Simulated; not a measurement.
# How GaAs refracts light

GaAs, cubic, space group F4̄3m (No. 216), a = 5.654 Å. The program computed the response with PBE, from independent transitions between the bands, on a mesh of 8 × 8 × 8 k-points, with Gaussian lines of 0.25 eV full width. The curves follow from the dielectric function.

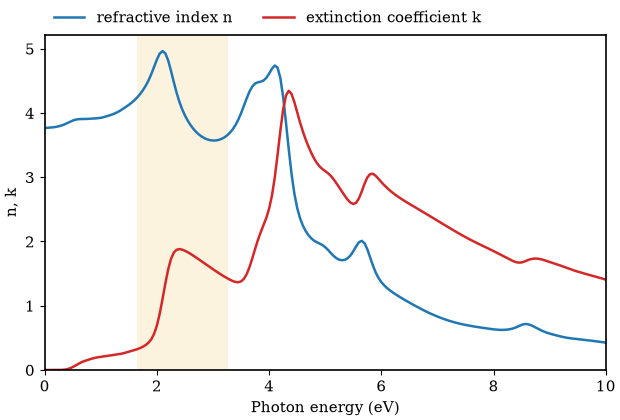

k, which sets how fast the wave dies away, is largest at 4.3 eV (4.35). Visible light is shaded.

Small bumps, above all near the onset, can be left over from the k-mesh. Local fields are left out. PBE as a rule gives too small a gap, so direct absorption probably starts at a higher energy in the real crystal.

Cost of the run (SCF and optical response, PBE, GaAs, 2 atoms, k-mesh 7×7×7, cutoff 420 eV, dense mesh 8×8×8): 7 s of wall time on 4 threads of Arm Neoverse V1, shared host.
